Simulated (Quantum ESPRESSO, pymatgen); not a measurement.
# How much do settings move the PBE cell of SrTiO3?, part 2 of 2

A determination of SrTiO3 (doi:10.1007/s002690000103, 2000; from the Crystallography Open Database) has the symmetry Pm-3m by its coordinates and, in the standard setting, a = 3.9053 Å; the temperature isn't stated. Of 2 other database entries left by a screen for date, conditions and known doubts (one for each paper, copies merged, outliers from papers on other subjects dropped), 2 agree within 0.3 % on the edges; their volumes differ by -0.5 to 0.0 %. An edge of 3.905 Å at 300 K is reported in pmc:4588568. The database also has entries of this formula in I4/mcm, which weren't examined. The runs start from another database entry of the same phase, one of these (a = 3.8990 Å). The calculations give a static lattice, without the thermal and zero-point expansion that the measured cell holds, so a cell somewhat smaller than measured can be the better one. Before PBE is judged against this, how far do numerical settings move its result?

Plane-wave DFT relaxations.

So far. Step 5 (PBE, cutoff 408 eV): PBE, cutoff 408 eV: volume error -1.4 %, against +2.5 % for PBE; the edges move by 1.30 % at most.

## 6. PBE, k-mesh 9×9×9

Level of this step: DFT, PBE, plane waves, GBRV 1.5 ultrasoft potentials, scalar-relativistic, no spin, cell and ions relaxed at zero pressure, no thermal or zero-point expansion (Quantum ESPRESSO).

This run takes the base input with another k-mesh, to see whether the cell has converged in Brillouin-zone sampling.

Contents of pw.in:

```
&control
  calculation = 'vc-relax'
  pseudo_dir = './'
  outdir = './tmp'
  disk_io = 'none'
  tstress = .true.
  tprnfor = .true.
  forc_conv_thr = 3.89e-04
  etot_conv_thr = 1.0e-4
  nstep = 60
/
&system
  ibrav = 0
  nat = 5
  ntyp = 3
  ecutwfc = 40
  ecutrho = 240
  occupations = 'smearing'
  smearing = 'fd'
  degauss = 0.00367
/
&electrons
  conv_thr = 2.5e-08
  mixing_beta = 0.4
  electron_maxstep = 120
/
&ions
/
&cell
  press_conv_thr = 0.15
/
ATOMIC_SPECIES
  Sr 87.620 sr_pbe_v1.uspp.F.UPF
  Ti 47.867 ti_pbe_v1.4.uspp.F.UPF
  O 15.999 o_pbe_v1.2.uspp.F.UPF
CELL_PARAMETERS angstrom
  3.89900000 0.00000000 0.00000000
  0.00000000 3.89900000 0.00000000
  0.00000000 0.00000000 3.89900000
ATOMIC_POSITIONS crystal
  Sr 0.50000000 0.50000000 0.50000000
  Ti 0.00000000 0.00000000 0.00000000
  O 0.50000000 0.00000000 0.00000000
  O 0.00000000 0.50000000 0.00000000
  O 0.00000000 0.00000000 0.50000000
K_POINTS automatic
  9 9 9 0 0 0
```

Command:

```sh
$ OMP_NUM_THREADS=1 mpirun -n 4 pw.x -nk 4 -in pw.in > pw.x.log
```

The program printed:

```text
[banner, memory and clock lines left out]
Program PWSCF v.7.5 starts

          URL

     Message from routine setup:
     using ibrav=0 with symmetry is DISCOURAGED, use correct ibrav instead

     G-vector sticks info

     bravais-lattice index     =            0
     lattice parameter (alat)  =       7.3680  a.u.
     unit-cell volume          =     399.9966 (a.u.)^3
     number of atoms/cell      =            5
[...]
Computing stress (Cartesian axis) and pressure

     negative rho (up, down):  6.753E-02 0.000E+00
          total   stress  (Ry/bohr**3)                   (kbar)     P=        0.44
[...]
0.00000000   0.00000297   0.00000000            0.00        0.44        0.00
   0.00000000   0.00000000   0.00000297            0.00        0.00        0.44

     Message from routine punch:
     Nothing written, as per user request (disk_io='none')

     [... timings left out ...]
[key lines of the parts left out:]
!    total energy              =    -287.01383443 Ry
the Fermi energy is    10.6467 ev
convergence has been achieved in  13 iterations
```

The job ended after 29 s (4 MPI ranks of Arm Neoverse V1, shared host; peak memory 0.35 GiB).

Conventional cell: a = 3.9378 Å (+0.83 %); volume 12.212 Å³ an atom.

PBE, k-mesh 9×9×9: volume error +2.5 %, against +2.5 % for PBE; the edges move by 0.00 % at most.

## 7. PBE (QE, PseudoDojo)

Quantum ESPRESSO runs PBE again with another set of potentials, PseudoDojo 0.4.1 norm-conserving, and a cutoff of 1143 eV that wasn't tested.

pw.in, as its differences from that of step 6:

```diff
@@ -15,4 +15,4 @@
   ntyp = 3
-  ecutwfc = 40
-  ecutrho = 240
+  ecutwfc = 84
+  ecutrho = 336
   occupations = 'smearing'
@@ -32,5 +32,5 @@
 ATOMIC_SPECIES
-  Sr 87.620 sr_pbe_v1.uspp.F.UPF
-  Ti 47.867 ti_pbe_v1.4.uspp.F.UPF
-  O 15.999 o_pbe_v1.2.uspp.F.UPF
+  Sr 87.620 Sr.upf
+  Ti 47.867 Ti.upf
+  O 15.999 O.upf
 CELL_PARAMETERS angstrom
@@ -46,2 +46,2 @@
 K_POINTS automatic
-  9 9 9 0 0 0
+  7 7 7 0 0 0
```

The program printed:

```text
[banner, memory and clock lines left out]
Program PWSCF v.7.5 starts

          URL

     Message from routine setup:
     using ibrav=0 with symmetry is DISCOURAGED, use correct ibrav instead

     G-vector sticks info

     bravais-lattice index     =            0
     lattice parameter (alat)  =       7.3680  a.u.
     unit-cell volume          =     399.9966 (a.u.)^3
     number of atoms/cell      =            5
[...]
Total force =     0.000000     Total SCF correction =     0.000000

     Computing stress (Cartesian axis) and pressure

          total   stress  (Ry/bohr**3)                   (kbar)     P=        0.37
[...]
0.00000000   0.00000253   0.00000000            0.00        0.37        0.00
   0.00000000   0.00000000   0.00000253            0.00        0.00        0.37

     Message from routine punch:
     Nothing written, as per user request (disk_io='none')

     [... timings left out ...]
[key lines of the parts left out:]
!    total energy              =    -287.08365253 Ry
the Fermi energy is    10.6858 ev
convergence has been achieved in  17 iterations
```

It took 49 s on 4 MPI ranks; peak memory 0.35 GiB.

Conventional cell: a = 3.9327 Å (+0.70 %); volume 12.165 Å³ an atom.

PBE (QE, PseudoDojo): volume error +2.1 %, against +2.5 % for PBE; the edges move by 0.13 % at most.

## 8. Side by side

```csv
run,Δa (%),ΔV (%),wall time
PBE,+0.83,+2.5,19 s
"PBE, k-mesh 4×4×4",+0.84,+2.5,14 s
"PBE, cutoff 735 eV",+0.81,+2.4,32 s
"PBE, cutoff 408 eV",-0.48,-1.4,12 s
"PBE, k-mesh 9×9×9",+0.83,+2.5,29 s
"PBE (QE, PseudoDojo)",+0.70,+2.1,49 s
```

Quantum ESPRESSO times are on 4 MPI ranks of Arm Neoverse V1, shared host.

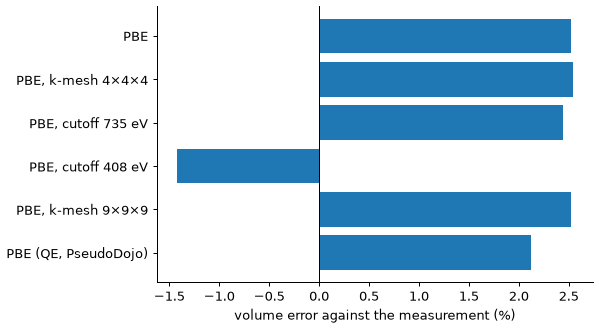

Volume error of each run; bars to the left are cells smaller than measured.

## 9. What came out

```
measured volume                  : 11.912 Å³ an atom
PBE, base settings               : 12.212 Å³ an atom (+2.5 %)
range over the runs of the table : -1.4 to +2.5 %
```

What this shows: Among the runs of the table, settings and potentials move the PBE volume by 3.9 points at most (PBE, cutoff 408 eV) and single edges by 1.31 %, against a volume error of +2.5 % in the base run. A denser mesh and a higher cutoff move no edge by more than 0.03 %. With other potentials the volume differs by -0.4 points (PBE (QE, PseudoDojo)); their own cutoffs and meshes weren't tested, so this compares set-ups and not programs. Thermal and zero-point motion add to the measured volume, from a few tenths of a percent in stiff or open networks to a few percent in soft salts, soft metals and crystals of the lightest elements. A static lattice lacks it, so the fair target lies below the measured volume, by an amount that wasn't calculated. The other entries differ from the reference by up to 0.5 % in volume. Entries of lower symmetry may be the phase that is stable on cooling, which a static calculation would prefer. The series held 10 more runs that this account leaves out, of which 2 used unsound settings on purpose. Their results may lie outside the ranges given here.

[Logs are printed without paths, hosts, clocks, repeated set-up lines and the standing remarks that a program may print on its own settings, such as how far it seeks lower states.]

[Hosts, paths, dates, database ids (printed as entryN), source tags and the programs' standing remarks are cut or masked in the printed files.]

[Quantum ESPRESSO's closing line is left out.]
